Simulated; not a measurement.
# Infrared lines of CSO

CSO in the trigonal space group R3m, with a = 6.499 Å and c = 5.986 Å. The modes were computed with PBEsol by linear response, at the computed lattice constants. Each line is drawn with a width of 12 cm⁻¹, chosen for the plot; the lines are those of transverse modes, and the longitudinal ones of polar modes lie higher.

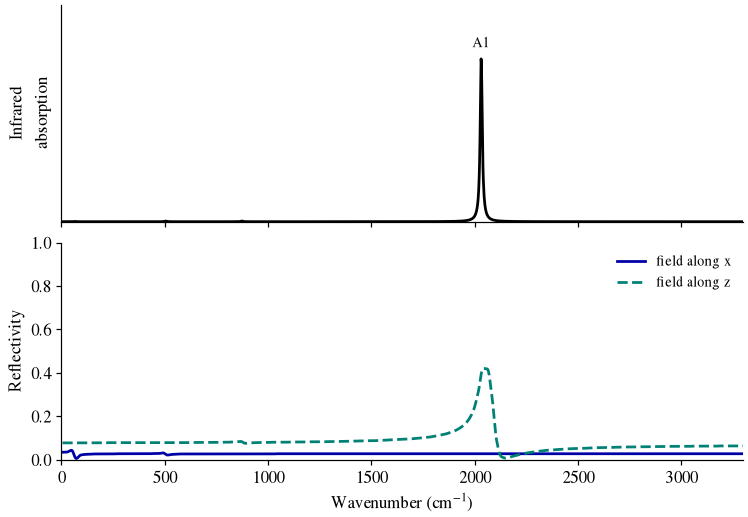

The primitive cell has three atoms, so there are 6 optical modes at the zone centre; they fall on four frequencies. Only the A1 mode at 2031.0 cm⁻¹ shows in the infrared spectrum. The reflectivity treats each mode as an oscillator whose damping is assumed to be 2 % of its frequency. Away from the zone centre this structure has imaginary frequencies with PBEsol, so it isn't stable at this level.

| frequency (cm⁻¹) | modes | symmetry | infrared (strongest = 100) |
| --- | --- | --- | --- |
| 64.4 | 2 | E | 0.2 |
| 504.8 | 2 | E | 0.4 |
| 873.4 | 1 | A1 | 0.4 |
| 2031.0 | 1 | A1 | 100 |

The structure is taken as given: this run doesn't tell whether it is the form that the compound takes at room conditions.

Run time: 14 s on 4 threads of Arm Neoverse V2, shared host (DFPT phonons, PBEsol, CSO, 3 atoms, k-mesh 6×6×6, cutoff 420 eV).
